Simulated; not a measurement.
# MnO2: symmetry broken, then relaxed, part 4 of 4

Aim: for MnO2, relax the cell and break the symmetry and see whether a relaxation comes back.

DFT PBE+U+D3(BJ), scalar-relativistic, plane waves, PAW.

**5. The undisturbed cell**

Contents of input.yaml:

```yaml
crystal:
  lattice:
    - [1.4560186546, 0.8406327622, 4.5641220968]
    - [-1.4560186546, 0.8406327622, 4.5641220968]
    - [0.0, -1.6812655244, 4.5641220968]
  atoms:
    - { symbol: Mn, position: [0.0, 0.0, 0.0], spin: 3.13 }
    - { symbol: O, position: [0.2638887003, 0.2638887003, 0.2638887003], spin: -0.15 }
    - { symbol: O, position: [0.7361112997, 0.7361112997, 0.7361112997], spin: -0.15 }
basis:
  ecutwfc: 420
kpoints:
  mp_grid: { grid: [12, 12, 12] }
hamiltonian:
  xc: pbe
  dispersion: d3bj
  hubbard: { sites: [{ species: Mn, l: d, u_eff: 3.9 }] }
scf:
  occupations: { method: gaussian, width: 0.05 }
output:
  forces: true
  stress: true
  eigenvalues: true
  populations: true
  write_density: true
  write_potential: true
  elf: true
  volumetric_format: npy
magnetization:
  spin_polarized: true
```

Run with:

```
dft run input.yaml --threads 1 --pin off --max-ram 2560MiB --backend cpu --events-out ev --progress --plain --runs-dir out
```

Standard output:

```text
Warning: RAYON_NUM_THREADS=1 ignored (pool sized by the plan → 1); use --threads N
basis.fft_grid_basis auto: the FFT boxes are laid along the combinations [[1, -1, 0], [0, 1, 0], [0, -1, 1]] of the cell's own vectors, 2.912, 4.864 and 2.912 Å long. The dense box has 20×36×20 points. Along the cell's own vectors, as sized, it would have 36×36×36, 3.24 times as many. Of the 12 symmetry operations that the crystal satisfies within crystal.symmetry.tolerance (time reversal apart; of a slab, those that keep its plane) the dense box along the cell's own vectors carries 12, and the one as laid loses 8 of those. basis.fft_grid_basis: typed keeps the cell's own vectors: state it where this run's energies or levels are differenced outside the engine with another run's, or held beside a run that keeps those vectors. Those combinations have planes normal to reciprocal vector 3, as the cell's own vectors have. Each planar average written beside output.write_density, output.write_potential has a row for each plane of the box: 20. The volumetric files lie along those combinations, not along the cell's own vectors: a cube or XSF file states them, and fields.json those of NumPy files.
Mn: projections on atomic orbitals take those of the free atom [Ne] 3s2 3p6 3d5 4s2, of charge +0.00 (hamiltonian.pseudopotentials.projection_atoms); the dataset's partial waves leave at most 9.0e-7 of an orbital's norm unspanned inside its sphere
O: projections on atomic orbitals take those of the free atom [He] 2s2 2p4, of charge +0.00 (hamiltonian.pseudopotentials.projection_atoms); the dataset's partial waves leave at most 1.9e-8 of an orbital's norm unspanned inside its sphere
Engine: dft, aarch64-unknown-linux-gnu
Pseudopotentials: kind: paw
Pseudopotential: Mn, paw, valence charge 15, recommended cutoff 420 eV (normal), Mn.paw
Pseudopotential: O, paw, valence charge 6, recommended cutoff 420 eV (normal), O.paw
Functional definition: PBE
  parameter kappa = 0.804
  parameter beta = 0.06672455060314922
  exchange = pbe_x(kappa = kappa, mu = beta*pi^2/3)
  correlation = pbe_c(beta = beta)
Crystal: 3 atoms, lattice volume = 33.518 Å³
Basis set: ecut = 420 eV, 657 PW (Γ), FFT grids on a1−a2, a2, −a2+a3, exchange–correlation on 40×72×40 points (8 copies of the dense FFT grid, shifted against one another)
Bands: 20, of which v1, the nominal top of the filled ones, is band 14 counted from 1 (13 counted from 0)
Symmetry: 12 space group operations
Space group: R-3m (ITA 166), of the structure as read, at distance tolerance 3.2e-5 Å
Magnetic group: BNS 166.97 (UNI 1327), of the structure as read, at distance tolerance 3.2e-5 Å
k-points: 189 of 1728
Non-local potential: Mn, projectors of the file, l = 0: 3, l = 1: 2, l = 2: 3, l = 3: 1
Non-local potential: O, projectors of the file, l = 0: 2, l = 1: 2, l = 2: 1
PAW form: soft (Blöchl's): semilocal exchange-correlation on the pseudo side does not see the compensation charge
PAW one-centre angular grid: Mn, 590 points (default); XC on 64 Gauss nodes
PAW one-centre angular grid: O, 110 points (default); XC on 64 Gauss nodes
Initial density: superposition of atomic densities (chi_scale 0.1, normalization cell, long waves kept (reshape's long-wave potential 0.11 eV rms))
Starting moments: Σ|m| = 3.43 μB on 3 of 3 sites
Initial wavefunctions: pseudopotential atomic-orbital guess
Functional: x = pbe(κ = 0.804, μ = 0.2195149727645171), c = pbe(β = 0.06672455060314922)
SCF iter   1: F=—  HF=-5032.895130 eV  |F-HF|=—  |Δ(HF+E_count)|=         —  Δρ=1.42e-1 (↑1.42e-1 ↓1.08e-1)  dr2=2.24e1  dr2_m=1.80e-1  M=2.825 μB ∫|m|=3.297 μB  β_m=1.00  ethr=3.10e-3  ⟨swp⟩=5.8  Hψ=32788  notcnv=0
preconditioner: auto → none  [metal: Δε(μ)=0.008 eV  Ē_g=13.581 eV  σ=0.050 eV  W_gap=0.09  n_scr=8 (ndim 8)  ℏωp=28.0 eV  f_vac=0.068  D(μ)=1.81/eV (n_scr^D=22)  sad-step TF]
SCF iter   2: F=—  HF=-5031.260588 eV  |F-HF|=—  |Δ(HF+E_count)|=    1.63e0  Δρ=5.99e-2 (↑4.02e-2 ↓5.99e-2)  dr2=1.75e0  dr2_m=2.46e-1  M=3.000 μB ∫|m|=3.693 μB  β_m=1.00  ethr=3.10e-3  ⟨swp⟩=3.4  Hψ=19318  notcnv=0  defer=687
SCF iter   3: F=—  HF=-5031.137876 eV  |F-HF|=—  |Δ(HF+E_count)|=   1.23e-1  Δρ=2.47e-2 (↑2.15e-2 ↓2.47e-2)  dr2=4.28e-1  dr2_m=4.12e-3  M=3.000 μB ∫|m|=3.771 μB  β_m=1.00  ethr=3.10e-3  ⟨swp⟩=3.5  Hψ=15358  notcnv=0  defer=701
SCF iter   4: F=—  HF=-5031.329207 eV  |F-HF|=—  |Δ(HF+E_count)|=   1.91e-1  Δρ=8.74e-3 (↑8.14e-3 ↓8.74e-3)  dr2=2.51e-2  dr2_m=1.74e-3  M=3.000 μB ∫|m|=3.787 μB  β_m=0.30  ethr=1.59e-3  ⟨swp⟩=3.0  Hψ=12774  notcnv=0  defer=705
Mixer restart at iter 4: flushing history
spin-set hold released at iteration 4 (site moments contracting): the magnetisation degrees of freedom join the quasi-Newton model from the next iteration; the mixer history was flushed
SCF iter   5: F=—  HF=-5031.448005 eV  |F-HF|=—  |Δ(HF+E_count)|=   1.19e-1  Δρ=6.47e-3 (↑6.29e-3 ↓6.47e-3)  dr2=2.28e-2  dr2_m=2.63e-4  M=3.000 μB ∫|m|=3.764 μB  β_m=0.65  ethr=9.30e-5  ⟨swp⟩=2.4  Hψ=11661  notcnv=0  defer=705
SCF iter   6: F=—  HF=-5031.686330 eV  |F-HF|=—  |Δ(HF+E_count)|=   2.38e-1  Δρ=2.61e-2 (↑2.61e-2 ↓2.26e-2)  dr2=7.49e-1  dr2_m=3.32e-3  M=3.000 μB ∫|m|=3.719 μB  β_m=0.42  ethr=8.45e-5  ⟨swp⟩=3.4  Hψ=16786  notcnv=0  defer=705  recentre
SCF iter   7: F=—  HF=-5031.581554 eV  |F-HF|=—  |Δ(HF+E_count)|=   1.05e-1  Δρ=4.76e-3 (↑4.76e-3 ↓7.48e-4)  dr2=6.30e-3  dr2_m=2.04e-3  M=3.000 μB ∫|m|=3.689 μB  β_m=0.69  ethr=8.45e-5  ⟨swp⟩=3.0  Hψ=18307  notcnv=0  defer=728
SCF iter   8: F=—  HF=-5031.583267 eV  |F-HF|=—  |Δ(HF+E_count)|=   1.71e-3  Δρ=1.59e-3 (↑1.16e-3 ↓1.59e-3)  dr2=1.10e-4  dr2_m=5.46e-4  M=3.000 μB ∫|m|=3.649 μB  β_m=0.84  ethr=2.33e-5  ⟨swp⟩=2.4  Hψ=10795  notcnv=0  defer=728
SCF iter   9: F=—  HF=-5031.584001 eV  |F-HF|=—  |Δ(HF+E_count)|=   7.33e-4  Δρ=7.12e-4 (↑6.22e-4 ↓7.12e-4)  dr2=9.09e-5  dr2_m=1.01e-4  M=3.000 μB ∫|m|=3.615 μB  β_m=0.91  ethr=4.06e-7  ⟨swp⟩=2.5  Hψ=12772  notcnv=0  defer=728
SCF iter  10: F=—  HF=-5031.584065 eV  |F-HF|=—  |Δ(HF+E_count)|=   6.45e-5  Δρ=3.78e-4 (↑3.78e-4 ↓3.41e-4)  dr2=1.05e-4  dr2_m=1.79e-6  M=3.000 μB ∫|m|=3.601 μB  β_m=0.76  ethr=3.36e-7  ⟨swp⟩=2.2  Hψ=13232  notcnv=0  defer=728
SCF iter  11: F=—  HF=-5031.584029 eV  |F-HF|=—  |Δ(HF+E_count)|=   3.63e-5  Δρ=4.18e-5 (↑4.18e-5 ↓3.47e-5)  dr2=1.59e-6  dr2_m=1.01e-7  M=3.000 μB ∫|m|=3.601 μB  β_m=0.82  ethr=3.36e-7  ⟨swp⟩=2.0  Hψ=10278  notcnv=0  defer=728
SCF iter  12: F=-5031.584029 eV  HF=-5031.584029 eV  |F-HF|=3.90e-8  |Δ(HF+E_count)|=   8.30e-8  Δρ=1.02e-5 (↑1.02e-5 ↓1.00e-5)  dr2=5.94e-8  dr2_m=1.03e-8  M=3.000 μB ∫|m|=3.602 μB  ethr=3.70e-10  ⟨swp⟩=12.7  Hψ=57149  notcnv=0
SCF 1 converged in 12 iterations: F = -5031.584029 eV  dr2 = 5.94e-8
SCF converged after 12 iterations
Magnetization: 3.0000 μB (15.0000 up, 12.0000 down)
Absolute magnetization: 3.6026 μB (∫|ρ↑−ρ↓|, with the PAW one-centre terms)
Spin contamination: 0.1448 ħ² per cell (⟨S²⟩ above its minimum at these occupations)
Per-site moments (μB) at R_I (Å): [(2.8495748831826515, 0.7967543026840358), (-0.13428612545460497, 0.7967543026840358), (-0.13428612545460508, 0.7967543026840358)]
Free energy (F): -5031.584029 eV
Harris-Foulkes:  -5031.584029 eV  (|F-HF|=3.90e-8)
Internal energy: -5031.584029 eV  (E = F + TS)
E sigma→0 (E₀):  -5031.584029 eV
Fermi energy:    7.828149 eV
--- Per-component energies (eV) ---
  E_band       = -377.143004
  E_kinetic    = 646.625207
  E_local      = -3512.309955  (includes V_loc(G=0)·N_el)
  E_nonlocal   = 334.135214
  E_hartree    = 1425.863812
  E_xc         = -260.089431
  E_vxc        = -332.227901  (∫ρ·V_xc dr)
  E_hubbard    = 2.312190  (on-site DFT+U / exact-exchange correction)
  E_vhub       = -5.131136  (the Hubbard potential's part of the band-sum identity)
  E_paw        = -1610.855177  (= ΣΔE_a)
  E_vpaw       = -359.971779  (= ΣTr[D̂ρ^β])
  E_aug_tail   = 0.004808  (compensation charges beyond the density's cutoff)
  E_ewald      = -2056.880497
  E_disp       = -0.390199  (pairwise vdW)
  E_smearing   = -0.000000  (= −TS)
  E_closure    = 0.000000  (closes the sum)
  Σ components = -5031.584029   (vs F -5031.584029, Δ=0.00e0)
--- Forces (eV/Å), atoms counted from 1 ---
  atom   1  Mn    -0.00000000    -0.00000000     0.00000000
  atom   2  O     -0.00000000    -0.00000000    -0.00002736
  atom   3  O      0.00000000     0.00000000     0.00002736
  max |Σ_I F_I| component: 2.50e-30 eV/Å
--- Stress (GPa, compression-positive) ---
       -0.004281       0.000000       0.000000
        0.000000      -0.004281      -0.000000
        0.000000       0.000000       0.020262
  P = ⅓ Tr σ = 0.0039 GPa (0.039 kbar)
--- Band table (eV; the first three rows and the last of 378) ---
  k-point 0 ↑: bands = ["-74.5351", "-43.1844", "-43.1668", "-43.1668", "-11.6295", "-9.3358", "0.4489", "1.2024", "1.2024", "3.2123", "3.2123", "6.1279", "6.4046", "6.4046", "6.8174", "10.0202", "10.0202", "14.4262", "17.5827", "22.4520"]
  k-point 1 ↑: bands = ["-74.5341", "-43.1831", "-43.1754", "-43.1688", "-11.5430", "-9.3680", "0.5474", "1.1674", "1.2987", "3.1192", "3.1632", "5.8877", "6.3977", "6.4203", "6.8974", "9.7917", "9.9682", "14.7598", "17.9114", "22.4533"]
  k-point 2 ↑: bands = ["-74.5314", "-43.1990", "-43.1794", "-43.1741", "-11.2994", "-9.4555", "0.7763", "1.1223", "1.5779", "2.8893", "3.0068", "5.4383", "6.3079", "6.3979", "7.0209", "9.2596", "9.8559", "15.6353", "18.7355", "22.4552"]
  k-point 188 ↓: bands = ["-70.8807", "-39.6610", "-39.6610", "-39.4781", "-11.5768", "-9.7645", "3.0020", "3.0020", "3.5653", "5.2524", "6.1035", "6.1035", "9.9279", "9.9279", "11.1740", "12.0782", "12.0782", "16.9389", "17.2399", "21.6366"]
Occupation matrices written to <dir>
--- Löwdin populations: 3 sites ---
  site symbol       q [e]    m [muB]
     0     Mn     13.5370     3.2510
     1      O      6.6707    -0.1388
     2      O      6.6707    -0.1388
  spilling = 0.004506 (of n_electrons = 27.000000)
```

Run time: 32 s. Hardware: 1 thread of Arm Neoverse V1, shared host; peak memory 0.5 GiB.

Per atom:

```
atom  moment in the atom's sphere (μB)  Löwdin electrons
 Mn1                              2.85             13.54
  O2                             -0.13              6.67
  O3                             -0.13              6.67
```

Axes a, b and c in the maps are those of this run's conventional cell (a, b, c = 2.912, 2.912, 13.692 Å).

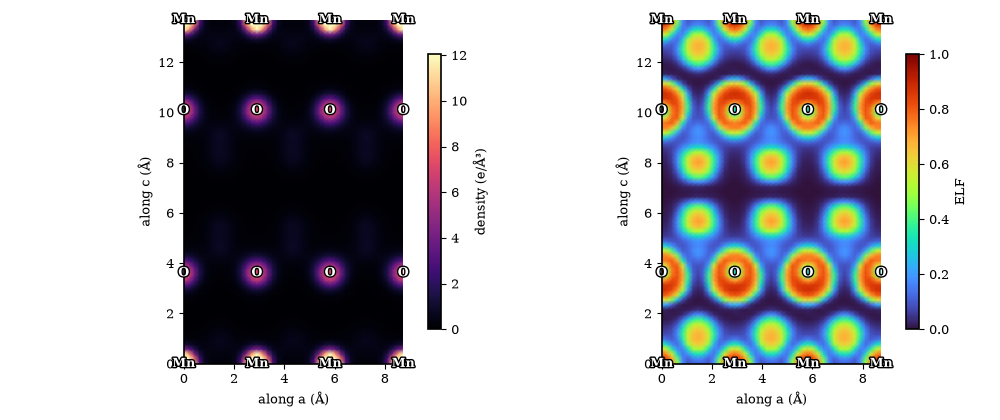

Density (left) and ELF (right) in a lattice plane of the grid's cell (edges 2.91 and 13.69 Å, at 0.000 of the third edge), which holds Mn and O. Only atoms in the plane are labelled; the density scale stops at 12.04 e/Å³. Both are smooth fields of the valence electrons: close to the nuclei they are not physical.

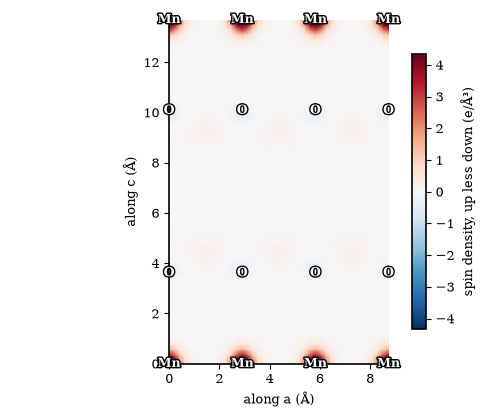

Spin density in a lattice plane of the grid's cell (edges 2.91 and 13.69 Å, at 0.000 of the third edge), which holds Mn and O.

The highest ELF values outside the cores: 0.88 beside O, off the lines to its neighbours, 0.7 Å from O; 0.85 on the O–Mn line, 0.6 Å from O; 0.82 in the shell around O, 0.6 Å from O.

Reference values: F = -5031.5840 eV; pressure 0.00 GPa; largest force 0.000 eV/Å; gap on the mesh 1.61 eV.

**6. The disturbance**

All atoms moved at random, sigma 0.4 Å a component, cell strained at random, sigma 0.03. Displacements in the unstrained cell, with the mean shift removed:

```
atom  ux (Å)  uy (Å)  uz (Å)
 Mn1   0.122   0.609  -0.004
  O2  -0.141  -0.072   0.237
  O3   0.019  -0.537  -0.233
```

Strain (xx, yy, zz, yz, xz, xy; engineering shear): (-0.0045, 0.0191, -0.0231, 0.0226, 0.0300, -0.0139).

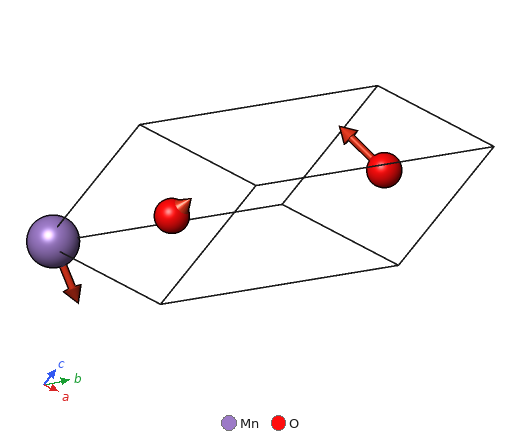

The displacements as arrows, enlarged. Each atom of the cell is drawn once.

**7. The disturbed cell, one point**

Contents of input.yaml:

```yaml
crystal:
  lattice:
    - [1.5121574074, 0.8981117263, 4.4900813061]
    - [-1.3868386116, 0.9183518662, 4.4463749755]
    - [0.0801878732, -1.6617130041, 4.439725745]
  atoms:
    - { symbol: Mn, position: [0.1622502272, 0.0787473602, -0.2418836002], spin: 3.13 }
    - { symbol: O, position: [0.2186221743, 0.3153496588, 0.3097112999], spin: -0.15 }
    - { symbol: O, position: [0.6191275984, 0.605902981, 0.9321723003], spin: -0.15 }
basis:
  ecutwfc: 420
kpoints:
  mp_grid: { grid: [12, 12, 12] }
hamiltonian:
  xc: pbe
  dispersion: d3bj
  hubbard: { sites: [{ species: Mn, l: d, u_eff: 3.9 }] }
scf:
  occupations: { method: gaussian, width: 0.05 }
output:
  forces: true
  stress: true
  eigenvalues: true
  populations: true
magnetization:
  spin_polarized: true
```

Run with:

```
dft run input.yaml --threads 1 --pin off --max-ram 2560MiB --backend cpu --events-out ev --progress --plain --runs-dir out
```

Standard output:

```text
Warning: RAYON_NUM_THREADS=1 ignored (pool sized by the plan → 1); use --threads N
basis.fft_grid_basis auto: the FFT boxes are laid along the combinations [[1, -1, 0], [1, 0, -1], [0, 0, 1]] of the cell's own vectors, 2.899, 2.934 and 4.741 Å long. The dense box has 20×20×32 points. Along the cell's own vectors, as sized, it would have 36×32×32, 2.88 times as many. basis.fft_grid_basis: typed keeps the cell's own vectors: state it where this run's energies or levels are differenced outside the engine with another run's, or held beside a run that keeps those vectors.
Mn: projections on atomic orbitals take those of the free atom [Ne] 3s2 3p6 3d5 4s2, of charge +0.00 (hamiltonian.pseudopotentials.projection_atoms); the dataset's partial waves leave at most 9.0e-7 of an orbital's norm unspanned inside its sphere
O: projections on atomic orbitals take those of the free atom [He] 2s2 2p4, of charge +0.00 (hamiltonian.pseudopotentials.projection_atoms); the dataset's partial waves leave at most 1.9e-8 of an orbital's norm unspanned inside its sphere
[... 9 set-up lines as earlier in the session ...]
Crystal: 3 atoms, lattice volume = 33.205 Å³
Basis set: ecut = 420 eV, 645 PW (Γ), FFT grids on a1−a2, a1−a3, a3, exchange–correlation on 40×40×64 points (8 copies of the dense FFT grid, shifted against one another)
Bands: 20, of which v1, the nominal top of the filled ones, is band 14 counted from 1 (13 counted from 0)
Symmetry: 1 space group operations
Space group: P1 (ITA 1), of the structure as read, at distance tolerance 3.2e-5 Å
Magnetic group: BNS 1.1 (UNI 1), of the structure as read, at distance tolerance 3.2e-5 Å
k-points: 868 of 1728 (time reversal used)
[... 5 set-up lines as earlier in the session ...]
Initial density: superposition of atomic densities (chi_scale 0.1, normalization cell, long waves kept (reshape's long-wave potential 0.04 eV rms))
Starting moments: Σ|m| = 3.43 μB on 3 of 3 sites
[... 2 set-up lines as earlier in the session ...]
SCF iter   1: F=—  HF=-5022.802510 eV  |F-HF|=—  |Δ(HF+E_count)|=         —  Δρ=1.68e-1 (↑7.44e-2 ↓1.68e-1)  dr2=1.71e1  dr2_m=1.03e0  M=1.863 μB ∫|m|=2.264 μB  β_m=0.30  ethr=3.10e-3  ⟨swp⟩=6.5  Hψ=168454  notcnv=0
preconditioner: auto → none  [metal: Δε(μ)=0.001 eV  Ē_g=15.698 eV  σ=0.050 eV  W_gap=0.01  n_scr=12 (ndim 8)  ℏωp=28.1 eV  f_vac=0.162  D(μ)=2.02/eV (n_scr^D=22)  sad-step TF]
SCF iter   2: F=—  HF=-5020.698304 eV  |F-HF|=—  |Δ(HF+E_count)|=    2.10e0  Δρ=6.46e-2 (↑6.46e-2 ↓4.95e-2)  dr2=2.94e0  dr2_m=2.66e-1  M=2.711 μB ∫|m|=2.863 μB  β_m=0.30  ethr=3.10e-3  ⟨swp⟩=3.8  Hψ=89894  notcnv=0  defer=3127
SCF iter   3: F=—  HF=-5020.043533 eV  |F-HF|=—  |Δ(HF+E_count)|=   6.55e-1  Δρ=3.44e-2 (↑3.44e-2 ↓2.88e-2)  dr2=5.43e-1  dr2_m=1.56e-1  M=2.652 μB ∫|m|=2.789 μB  β_m=0.30  ethr=3.10e-3  ⟨swp⟩=2.8  Hψ=67754  notcnv=0  defer=2991
SCF iter   4: F=—  HF=-5020.030520 eV  |F-HF|=—  |Δ(HF+E_count)|=   1.30e-2  Δρ=2.29e-2 (↑2.29e-2 ↓1.83e-2)  dr2=6.23e-2  dr2_m=9.81e-2  M=2.700 μB ∫|m|=2.821 μB  β_m=0.30  ethr=2.01e-3  ⟨swp⟩=2.9  Hψ=64529  notcnv=0  defer=2886
SCF iter   5: F=—  HF=-5020.109678 eV  |F-HF|=—  |Δ(HF+E_count)|=   7.92e-2  Δρ=1.73e-2 (↑1.73e-2 ↓1.43e-2)  dr2=2.50e-2  dr2_m=6.03e-2  M=2.782 μB ∫|m|=2.882 μB  β_m=0.30  ethr=2.31e-4  ⟨swp⟩=3.2  Hψ=61293  notcnv=0  defer=2872
SCF iter   6: F=—  HF=-5020.168948 eV  |F-HF|=—  |Δ(HF+E_count)|=   5.93e-2  Δρ=1.24e-2 (↑1.24e-2 ↓1.15e-2)  dr2=7.74e-3  dr2_m=4.04e-2  M=2.841 μB ∫|m|=2.928 μB  β_m=0.30  ethr=9.25e-5  ⟨swp⟩=2.4  Hψ=61793  notcnv=0  defer=2863
SCF iter   7: F=—  HF=-5020.200665 eV  |F-HF|=—  |Δ(HF+E_count)|=   3.17e-2  Δρ=9.89e-3 (↑9.01e-3 ↓9.89e-3)  dr2=6.10e-4  dr2_m=2.69e-2  M=2.868 μB ∫|m|=2.946 μB  β_m=0.30  ethr=2.87e-5  ⟨swp⟩=2.5  Hψ=60573  notcnv=0  defer=2863
SCF iter   8: F=—  HF=-5020.220417 eV  |F-HF|=—  |Δ(HF+E_count)|=   1.98e-2  Δρ=8.49e-3 (↑8.49e-3 ↓8.48e-3)  dr2=9.53e-4  dr2_m=2.13e-2  M=2.915 μB ∫|m|=2.984 μB  β_m=0.30  ethr=2.26e-6  ⟨swp⟩=2.0  Hψ=61546  notcnv=0  defer=2859
SCF iter   9: F=—  HF=-5020.234546 eV  |F-HF|=—  |Δ(HF+E_count)|=   1.41e-2  Δρ=7.35e-3 (↑7.11e-3 ↓7.35e-3)  dr2=3.18e-4  dr2_m=1.57e-2  M=2.944 μB ∫|m|=3.007 μB  β_m=1.00  ethr=2.26e-6  ⟨swp⟩=2.0  Hψ=59030  notcnv=0  defer=2859
SCF iter  10: F=—  HF=-5020.246431 eV  |F-HF|=—  |Δ(HF+E_count)|=   1.19e-2  Δρ=2.59e-3 (↑2.59e-3 ↓2.52e-3)  dr2=1.02e-3  dr2_m=1.47e-3  M=2.989 μB ∫|m|=3.046 μB  β_m=1.00  ethr=1.18e-6  ⟨swp⟩=2.2  Hψ=66293  notcnv=0  defer=2857
Error: SIGTERM received: cancelled by the caller after 10 completed SCF iterations
```

It took 2.3 min on 1 thread of Arm Neoverse V1, shared host.

Time ran out before the run ended; nothing from it is used below.

**8. Results**

What follows sums up all 4 parts. Changes of volume or cell count from the first structure of part 1.

| quantity | value |
| --- | --- |
| relaxed cell (conventional) | a = 2.912 Å, b = 2.912 Å, c = 13.692 Å, α = 90.00°, β = 90.00°, γ = 120.00° |
| space group (0.01 Å) | R-3m (No. 166) |
| volume | 11.17 Å³/atom |
| total moment | 3.00 μB/cell |
| all atoms moved at random, sigma 0.4 A a component, cell strained at random, sigma 0.03 | timeout |

**Reading.** The cell grew by 3.5 % in volume on relaxing. This part did not finish, so it gives no result. The magnetic state reached may not be the lowest one.
